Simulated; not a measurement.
# Field-gradient calculation of Tc

Tc (R-3m, 1 atom in the cell), computed with DFT, PBEsol, PAW with the program's default frozen-core files, scalar-relativistic, no spin polarisation.

The structure derives from an entry of the Crystallography Open Database. It belongs to a series of runs on one base structure; here: equal xy, yz and zx shear strains of -2 %, PAW files. Figures and captions count atoms from 1; the log counts them from 0 in places.

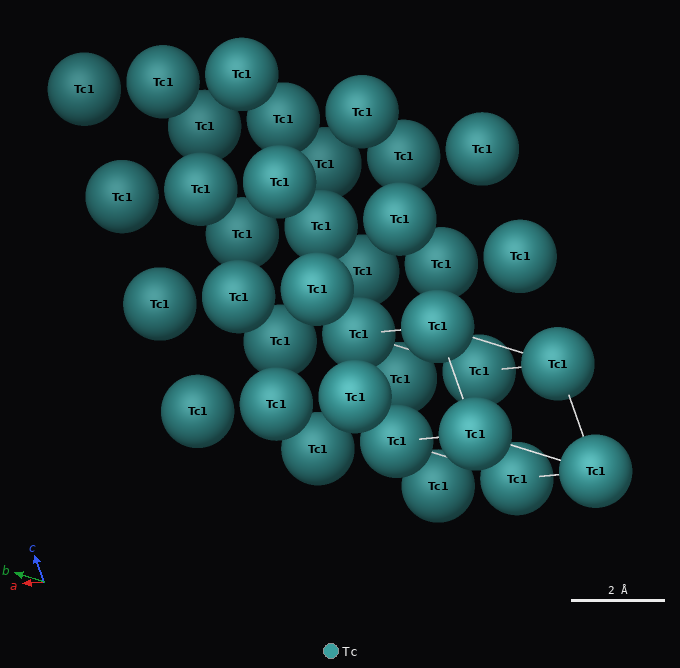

*The input geometry (spheres-only view of the cell of the calculation, repeated 2 × 2 × 3, seen at an oblique angle; atoms are numbered from 1 in the order of the input).*

Input file
```yaml
crystal:
  lattice:
    - [-0.039, 1.9305, 1.9305]
    - [1.9305, -0.039, 1.9305]
    - [1.9305, 1.9305, -0.039]
  atoms:
    - { symbol: Tc, position: [0.0, 0.0, 0.0] }
kpoints:
  mp_grid: { grid: [18, 18, 18] }
scf:
  occupations: { method: fermi_dirac, width: 0.03 }
hamiltonian:
  xc: pbesol
  pseudopotentials: { kind: paw }
output:
  forces: true
  stress: true
  eigenvalues: true
  efg: { contact_densities: true }
  write_density: true
  write_potential: true
  elf: true
  volumetric_format: npy
```

Launched with:
```bash
dft run input.yaml --threads 1 --pin off --max-ram 3072MiB --backend cpu --events-out ev --progress --plain --runs-dir out
```

The program's output
```
Tc: output.efg is read without spin–orbit coupling, which moves field gradients at and beside such atoms by some per cent and up to a factor of two; PAW files take it under magnetization.noncollinear and magnetization.spin_orbit
Engine: dft, x86_64-unknown-linux-gnu
Pseudopotentials: kind: paw
Pseudopotential: Tc, paw, valence charge 15, recommended cutoff 500 eV (normal), Tc.paw
Functional definition: PBEsol
  exchange = pbesol_x
  correlation = pbesol_c
Crystal: 1 atoms, lattice volume = 14.825 Å³
Basis set: ecut = 500 eV, 357 PW (Γ), exchange–correlation on 40×40×40 points (8 copies of the dense FFT grid, shifted against one another)
Bands: 12, of which v1, the nominal top of the filled ones, is band 8 counted from 1 (7 counted from 0)
Symmetry: 12 space group operations
Space group: R-3m (ITA 166), of the structure as read, at distance tolerance 2.5e-5 Å
k-points: 580 of 5832
Non-local potential: Tc, projectors of the file, l = 0: 3, l = 1: 3, l = 2: 2, l = 3: 2
PAW form: soft (Blöchl's): semilocal exchange-correlation on the pseudo side does not see the compensation charge
PAW frozen core: Tc, regenerated for the run's functional, and the local potential with it (the file was generated under x = pbe(κ = 0.804, μ = 0.2195149727645171), c = pbe(β = 0.06672455060314922))
PAW one-centre angular grid: Tc, 590 points (default); XC on 64 Gauss nodes
Initial density: superposition of atomic densities (chi_scale 0.1, normalization cell)
Initial wavefunctions: pseudopotential atomic-orbital guess
Functional: x = pbesol(κ = 0.804, μ = 0.12345679012345678), c = pbesol(β = 0.046)
SCF iter   1: F=—  HF=-5337.769021 eV  |F-HF|=—  |Δ(HF+E_count)|=         —  Δρ=6.29e-2  dr2=5.52e-1  ethr=3.10e-3  ⟨swp⟩=5.0  Hψ=38649  notcnv=0
preconditioner: auto → none  [metal: Δε(μ)=0.009 eV  Ē_g=10.560 eV  σ=0.030 eV  W_gap=0.08  n_scr=0 (ndim 8)  ℏωp=25.5 eV  f_vac=0.000  D(μ)=1.01/eV (n_scr^D=14)]
SCF iter   2: F=—  HF=-5337.573458 eV  |F-HF|=—  |Δ(HF+E_count)|=   1.96e-1  Δρ=1.50e-2  dr2=1.37e-2  ethr=3.10e-3  ⟨swp⟩=3.0  Hψ=17914  notcnv=0  defer=121
SCF iter   3: F=—  HF=-5337.568896 eV  |F-HF|=—  |Δ(HF+E_count)|=   4.56e-3  Δρ=6.62e-3  dr2=2.39e-3  ethr=9.11e-5  ⟨swp⟩=2.7  Hψ=12549  notcnv=0  defer=121
SCF iter   4: F=—  HF=-5337.568212 eV  |F-HF|=—  |Δ(HF+E_count)|=   6.84e-4  Δρ=9.01e-4  dr2=4.30e-5  ethr=1.59e-5  ⟨swp⟩=1.0  Hψ=6839  notcnv=0  defer=121
SCF iter   5: F=—  HF=-5337.568201 eV  |F-HF|=—  |Δ(HF+E_count)|=   1.10e-5  Δρ=1.11e-4  dr2=3.32e-7  ethr=2.87e-7  ⟨swp⟩=1.2  Hψ=7447  notcnv=0  defer=121
SCF iter   6: F=-5337.568201 eV  HF=-5337.568201 eV  |F-HF|=5.92e-9  |Δ(HF+E_count)|=   8.21e-8  Δρ=9.00e-6  dr2=9.28e-9  ethr=6.67e-10  ⟨swp⟩=8.8  Hψ=44169  notcnv=0
SCF 1 converged in 6 iterations: F = -5337.568201 eV  dr2 = 9.28e-9
  greatest PAW one-centre occupation: 0.990 electrons in one spin orbital (limit 2), on the Tc atom at site 0 (counted from 0), in its partial waves of l = 0
SCF converged after 6 iterations
Free energy (F): -5337.568201 eV
Harris-Foulkes:  -5337.568201 eV  (|F-HF|=5.92e-9)
Internal energy: -5337.564754 eV  (E = F + TS)
E sigma→0 (E₀):  -5337.566478 eV
Entropy (-TS):   -0.003447 eV (-3.447 meV/atom)
Fermi energy:    21.462310 eV
--- Per-component energies (eV) ---
  E_band       = -63.323427
  E_kinetic    = 621.127930
  E_local      = -1214.602933  (includes V_loc(G=0)·N_el)
  E_nonlocal   = 288.479226
  E_hartree    = 328.303980
  E_xc         = -237.141401
  E_vxc        = -293.046225  (∫ρ·V_xc dr)
  E_paw        = -3219.562064  (= ΣΔE_a)
  E_vpaw       = -121.892181  (= ΣTr[D̂ρ^β])
  E_aug_tail   = -0.000012  (compensation charges beyond the density's cutoff)
  E_ewald      = -1904.396324
  E_core_change = 0.226845  (= ΣΔE_core)
  E_smearing   = -0.003447  (= −TS)
  E_closure    = 0.000000  (closes the sum)
  Σ components = -5337.568201   (vs F -5337.568201, Δ=0.00e0)
--- Forces (eV/Å), atoms counted from 1 ---
  atom   1  Tc     0.00000000     0.00000000     0.00000000
  max |Σ_I F_I| component: 2.05e-33 eV/Å
--- Stress (GPa, compression-positive) ---
      -14.864881       2.866304       2.866304
        2.866304     -14.864881       2.866304
        2.866304       2.866304     -14.864881
  P = ⅓ Tr σ = -14.8649 GPa (-148.649 kbar)
--- PAW observables at the nuclei: V_zz in 10²¹ V/m², potentials from the cell's mean, atoms counted from 1 ---
  atom   1  Tc V_zz =    -0.811232   η = 0.0000   by run symmetry: allowed
            electrostatic potential = -6584.622700 V   contact ρ = 681486.683899 e/Å³
--- Band table (eV; the first three rows and the last of 580) ---
  k-point 0: bands = ["-45.4178", "-16.8427", "-16.8427", "-16.7697", "14.0785", "19.5885", "19.5885", "20.0671", "22.2776", "22.2776", "35.3277", "40.3577"]
  k-point 1: bands = ["-45.4122", "-16.8752", "-16.8466", "-16.7779", "14.2047", "19.5354", "19.6360", "20.1063", "22.2397", "22.2429", "35.5490", "39.8794"]
  k-point 2: bands = ["-45.3960", "-16.9742", "-16.8579", "-16.7954", "14.5655", "19.3796", "19.7577", "20.2316", "22.1573", "22.1692", "36.1569", "38.7693"]
  k-point 579: bands = ["-45.1986", "-17.9976", "-17.0219", "-17.0219", "16.0866", "19.4997", "19.4997", "22.9638", "24.3219", "24.3219", "32.2640", "34.7720"]
```

File rho_z.tsv
```
# z_ang	rho[e/angstrom^3]
# format = dft-planar-average/11
# lattice	-0.039000000	1.930500000	1.930500000
# lattice	1.930500000	-0.039000000	1.930500000
# lattice	1.930500000	1.930500000	-0.039000000
# sites	1
# site	43	0.000000000	0.000000000	0.000000000
0.000000	1.901816e0
0.136521	1.861663e0
0.273042	1.730602e0
0.409563	1.499702e0
0.546084	1.198002e0
0.682604	8.910419e-1
0.819125	6.410632e-1
0.955646	4.735880e-1
1.092167	3.785571e-1
1.228688	3.329347e-1
1.365209	3.195943e-1
1.501730	3.329347e-1
1.638251	3.785571e-1
1.774772	4.735880e-1
1.911292	6.410632e-1
2.047813	8.910419e-1
2.184334	1.198002e0
2.320855	1.499702e0
2.457376	1.730602e0
2.593897	1.861663e0
```

File v_z.tsv
```
# z_ang	v_es[eV]	v_tot[eV]
# format = dft-planar-average/11
# xc	pbesol
# density_cutoff_ev	2000
# datasets	Tc=:simpson_from_first_knot:soft:shift=-542101
# lattice	-0.039000000	1.930500000	1.930500000
# lattice	1.930500000	-0.039000000	1.930500000
# lattice	1.930500000	1.930500000	-0.039000000
# sites	1
# site	43	0.000000000	0.000000000	0.000000000
0.000000	-1.126860e1	-2.811859e1
0.136521	-1.018956e1	-2.690137e1
0.273042	-7.088205e0	-2.338705e1
0.409563	-2.380175e0	-1.800885e1
0.546084	3.226295e0	-1.153305e1
0.682604	8.820744e0	-4.965994e0
0.819125	1.354745e1	7.145221e-1
0.955646	1.693648e1	4.908402e0
1.092167	1.902526e1	7.556028e0
1.228688	2.014827e1	8.965871e0
1.365209	2.052442e1	9.419700e0
1.501730	2.014827e1	8.965871e0
1.638251	1.902526e1	7.556028e0
1.774772	1.693648e1	4.908402e0
1.911292	1.354745e1	7.145221e-1
2.047813	8.820744e0	-4.965994e0
2.184334	3.226295e0	-1.153305e1
2.320855	-2.380175e0	-1.800885e1
2.457376	-7.088205e0	-2.338705e1
2.593897	-1.018956e1	-2.690137e1
```

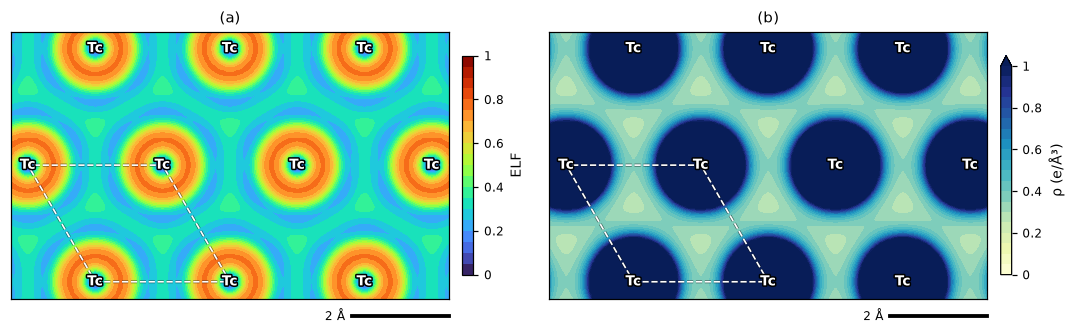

*(a) ELF; (b) valence charge density (pseudo) on the (001) plane of the conventional cell.*

Tc–Tc (2.79 Å): the density is about 0.35 e/Å³ at the midpoint; the ELF is about 0.30 at the midpoint (no localised pair between them). Away from the nuclei the density in this plane falls to 0.28 e/Å³ at its lowest. The strong features right at Tc lie inside the PAW spheres (semicore, d or f shells) and say nothing about bonding. In a PAW calculation such maps are meaningful between the atoms, not at the nuclei.

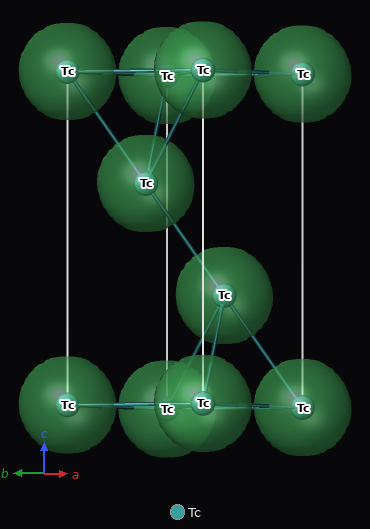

*Isosurface of the valence charge density (pseudo) at 0.8 e/Å³ (green), seen at an oblique angle. Sticks mark near contacts. The outline is the cell set on symmetry axes.*

At this value the density breaks into separate islands; it holds about 70 % of the electrons treated as valence (semicore included). It is pinched off along the Tc–Tc (2.73 Å) and Tc–Tc (2.79 Å) contacts. On the grid the lowest density along these lines, outside the cores, is 0.38 e/Å³ (Tc–Tc, 2.73 Å) and 0.35 e/Å³ (Tc–Tc, 2.79 Å).

Key numbers

```csv
quantity,value
outcome,converged
space group (tolerance 0.01 Å),R-3m (166)
electrons treated,15
free energy,−5337.5682 eV
Fermi energy,21.462 eV
pressure,−14.86 GPa
field gradient V_zz (10²¹ V/m²),Tc −0.81
largest force (length of the vector),under 0.001 eV/Å
hardware,"1 thread of Intel Xeon (Granite Rapids), 64 GiB of memory available, shared host"
wall time,5.2 s
peak memory,0.43 GiB
```

Remarks

Warnings of the run: the field gradients leave out spin–orbit coupling. The cell is under a tension of 14.9 GPa at this level, so it is not at its equilibrium volume.
